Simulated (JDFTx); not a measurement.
# Band-structure run of Te

System: Te (P3₁21, 3 atoms in the cell).
Method: Kohn-Sham DFT of a periodic cell, PBEsol, PseudoDojo-SR-PBEsol-0.4.1-standard, no spin polarisation (JDFTx 1.7.0 (patched build)).

The structure derives from an entry of the Crystallography Open Database.

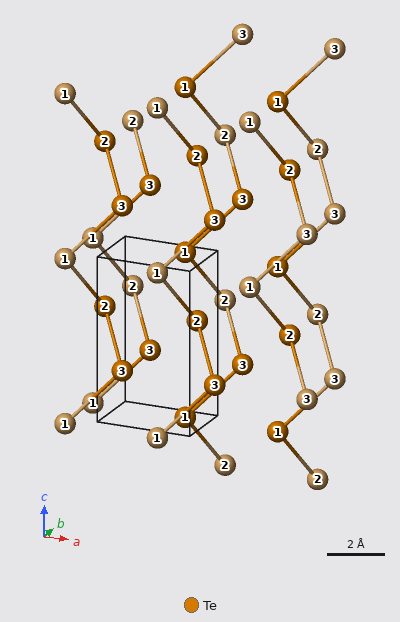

The structure (ball-and-stick view of the cell of the calculation, repeated 2 × 1 × 2, seen slightly off an axis; neighbours outside the cell are drawn fainter; atoms are numbered from 1 in the order of the input). Near neighbours in the crystal (not all of them lie inside the picture): Te has 2 Te at 2.86 Å.

**Input file**
```
lattice \
    4.4540000000    -2.2270000000     0.0000000000 \
    0.0000000000     3.8572771485     0.0000000000 \
    0.0000000000     0.0000000000     5.9240000000
latt-scale 1.889726124626 1.889726124626 1.889726124626
coords-type Lattice
ion Te     0.7310000000     0.7310000000     0.0000000000 1
ion Te     0.0000000000     0.2690000000     0.6666666667 1
ion Te     0.2690000000     0.0000000000     0.3333333333 1

ion-species pseudo/Te.upf
elec-cutoff 40 320
elec-ex-corr gga-PBEsol
elec-smearing Fermi 0.0018374661
elec-n-bands 32
electronic-minimize nIterations 30 energyDiffThreshold 1e-06
davidson-band-ratio 1.3
forces-output-coords Cartesian
include path.kpoints
symmetries none
fix-electron-density run.$VAR

dump-name bands.$VAR
dump End Ecomponents EigStats BandEigs Kpoints Forces
```

**File path.kpoints**
```
kpoint +0.0000000000 +0.0000000000 +0.0000000000 0.020000000000
kpoint +0.0833333333 +0.0000000000 +0.0000000000 0.020000000000
kpoint +0.1666666667 +0.0000000000 +0.0000000000 0.020000000000
kpoint +0.2500000000 +0.0000000000 +0.0000000000 0.020000000000
kpoint +0.3333333333 +0.0000000000 +0.0000000000 0.020000000000
kpoint +0.4166666667 +0.0000000000 +0.0000000000 0.020000000000
kpoint +0.5000000000 +0.0000000000 +0.0000000000 0.020000000000
kpoint +0.4444444444 +0.1111111111 +0.0000000000 0.020000000000
kpoint +0.3888888889 +0.2222222222 +0.0000000000 0.020000000000
kpoint +0.3333333333 +0.3333333333 +0.0000000000 0.020000000000
kpoint +0.2857142857 +0.2857142857 +0.0000000000 0.020000000000
kpoint +0.2380952381 +0.2380952381 +0.0000000000 0.020000000000
kpoint +0.1904761905 +0.1904761905 +0.0000000000 0.020000000000
kpoint +0.1428571429 +0.1428571429 +0.0000000000 0.020000000000
kpoint +0.0952380952 +0.0952380952 +0.0000000000 0.020000000000
kpoint +0.0476190476 +0.0476190476 +0.0000000000 0.020000000000
kpoint +0.0000000000 +0.0000000000 +0.0000000000 0.020000000000
kpoint +0.0000000000 +0.0000000000 +0.1250000000 0.020000000000
kpoint +0.0000000000 +0.0000000000 +0.2500000000 0.020000000000
kpoint +0.0000000000 +0.0000000000 +0.3750000000 0.020000000000
kpoint +0.0000000000 +0.0000000000 +0.5000000000 0.020000000000
kpoint +0.0833333333 +0.0000000000 +0.5000000000 0.020000000000
kpoint +0.1666666667 +0.0000000000 +0.5000000000 0.020000000000
kpoint +0.2500000000 +0.0000000000 +0.5000000000 0.020000000000
kpoint +0.3333333333 +0.0000000000 +0.5000000000 0.020000000000
kpoint +0.4166666667 +0.0000000000 +0.5000000000 0.020000000000
kpoint +0.5000000000 +0.0000000000 +0.5000000000 0.020000000000
kpoint +0.4583333333 +0.0833333333 +0.5000000000 0.020000000000
kpoint +0.4166666667 +0.1666666667 +0.5000000000 0.020000000000
kpoint +0.3750000000 +0.2500000000 +0.5000000000 0.020000000000
kpoint +0.3333333333 +0.3333333333 +0.5000000000 0.020000000000
kpoint +0.2916666667 +0.2916666667 +0.5000000000 0.020000000000
kpoint +0.2500000000 +0.2500000000 +0.5000000000 0.020000000000
kpoint +0.2083333333 +0.2083333333 +0.5000000000 0.020000000000
kpoint +0.1666666667 +0.1666666667 +0.5000000000 0.020000000000
kpoint +0.1250000000 +0.1250000000 +0.5000000000 0.020000000000
kpoint +0.0833333333 +0.0833333333 +0.5000000000 0.020000000000
kpoint +0.0416666667 +0.0416666667 +0.5000000000 0.020000000000
kpoint +0.0000000000 +0.0000000000 +0.5000000000 0.020000000000
kpoint +0.5000000000 +0.0000000000 +0.5000000000 0.020000000000
kpoint +0.5000000000 +0.0000000000 +0.4000000000 0.020000000000
kpoint +0.5000000000 +0.0000000000 +0.3000000000 0.020000000000
kpoint +0.5000000000 +0.0000000000 +0.2000000000 0.020000000000
kpoint +0.5000000000 +0.0000000000 +0.1000000000 0.020000000000
kpoint +0.5000000000 +0.0000000000 +0.0000000000 0.020000000000
kpoint +0.3333333333 +0.3333333333 +0.0000000000 0.020000000000
kpoint +0.3333333333 +0.3333333333 +0.1250000000 0.020000000000
kpoint +0.3333333333 +0.3333333333 +0.2500000000 0.020000000000
kpoint +0.3333333333 +0.3333333333 +0.3750000000 0.020000000000
kpoint +0.3333333333 +0.3333333333 +0.5000000000 0.020000000000
```

Launched with:
```bash
jdftx -c 1 -i bands.in -o bands.out
```

**What the program printed**
```
*************** JDFTx 1.7.0 (patched build) ***************

Input parsed successfully to the following command list (including defaults):
[... the input with its defaults ...]

---------- Initializing the Grid ----------
R =
[      8.41684     -4.20842            0  ]
[            0       7.2892            0  ]
[            0            0      11.1947  ]
unit cell volume = 686.82
G =
[   0.746502   0.430993         -0  ]
[          0   0.861986          0  ]
[          0         -0   0.561262  ]
Minimum fftbox size, Smin = [  68  68  92  ]
Chosen fftbox size, S = [  70  70  96  ]

---------- Initializing tighter grid for wavefunction operations ----------
R =
[      8.41684     -4.20842            0  ]
[            0       7.2892            0  ]
[            0            0      11.1947  ]
unit cell volume = 686.82
G =
[   0.746502   0.430993         -0  ]
[          0   0.861986          0  ]
[          0         -0   0.561262  ]
Minimum fftbox size, Smin = [  48  48  64  ]
Chosen fftbox size, S = [  48  48  64  ]

---------- Exchange Correlation functional ----------
Initalized PBEsol GGA exchange.
Initalized PBEsol GGA correlation.

---------- Setting up pseudopotentials ----------
Width of ionic core gaussian charges (only for fluid interactions / plotting) set to 0

Reading pseudopotential file 'pseudo/Te.upf':
  'Te' pseudopotential, 'PBESOL' functional
  Generated using ONCVPSP code by D. R. Hamann
  16 valence electrons, 3 orbitals, 6 projectors, 1001 radial grid points, with lMax = 2
    4D    l: 2   occupation: 10.0   eigenvalue: -1.528329
    5S    l: 0   occupation:  2.0   eigenvalue: -0.556831
    5P    l: 1   occupation:  4.0   eigenvalue: -0.219319
  Core radius for overlap checks: 2.04 bohrs.

Initialized 1 species with 3 total atoms.

Folded 50 k-points by 1x1x1 to 50 k-points.

---------- Setting up k-points, bands, fillings ----------
No reducable k-points.
Computing the number of bands and number of electrons
Calculating initial fillings.
nElectrons:  48.000000   nBands: 32   nStates: 50

----- Setting up reduced wavefunction bases (one per k-point) -----
average nbasis = 8292.620 , ideal nbasis = 8299.018

---------- Setting up ewald sum ----------
Optimum gaussian width for ewald sums = 2.930921 bohr.
Real space sum over 1089 unit cells with max indices [  5  5  4  ]
Reciprocal space sum over 2535 terms with max indices [  6  6  7  ]

---------- Allocating electronic variables ----------
Reading n from file 'run.n' ... done
Initializing wave functions:  linear combination of atomic orbitals
Note: number of bands (32) exceeds available atomic orbitals (27)

----------- Band structure minimization -------------
Minimization will be done independently for each quantum number.

---- Minimization of quantum number:     0  [ +0.0000000 +0.0000000 +0.0000000 ]  0.040000000 ----
BandDavidson: Iter:   0  Eband: -0.382306963884256
BandDavidson: Iter:   1  Eband: -0.413769082393417  dEband: -3.146212e-02
BandDavidson: Iter:   2  Eband: -0.420833846979226  dEband: -7.064765e-03
BandDavidson: Iter:   3  Eband: -0.422152777986575  dEband: -1.318931e-03
[... 716 lines of inner loops ...]
BandDavidson: Iter:   9  Eband: -0.420547116270420  dEband: -2.237798e-06
BandDavidson: Iter:  10  Eband: -0.420547962992026  dEband: -8.467216e-07
BandDavidson: Converged (dEband<1.000000e-06)
	FillingsUpdate:  mu: +0.331445391  nElectrons: 48.000000
WARNING: these k-points are no uniform mesh, so that mu and the fillings of partly filled bands are only those of these points: take mu from the calculation that made the density or potential.

Dumping 'bands.eigStats' ...
	eMin: -1.044822 at state 38 ( [ +0.000000 +0.000000 +0.500000 ] spin 0 )
	HOMO: +0.327899 at state 49 ( [ +0.333333 +0.333333 +0.500000 ] spin 0 )
	mu  : +0.331445
	LUMO: +0.332951 at state 49 ( [ +0.333333 +0.333333 +0.500000 ] spin 0 )
	eMax: +0.673872 at state 11 ( [ +0.238095 +0.238095 +0.000000 ] spin 0 )
	HOMO-LUMO gap: +0.005052
	Optical gap  : +0.005052 at state 49 ( [ +0.333333 +0.333333 +0.500000 ] spin 0 )
Done!
```

**Summary**

```csv
quantity,value
outcome,converged
space group (tolerance 0.01 Å),P3₁21 (152)
electrons treated,48
Fermi energy,9.013 eV
gap on the band path,0.14 eV
hardware,"1 thread of Arm Neoverse V2, 24 GiB of memory available, shared host"
wall time,2 min
peak memory,0.32 GiB
```

**Remarks**

Points of doubt noted for this run: coarse mesh. The k-point mesh is coarse for a cell of this size, so the results may not be converged.
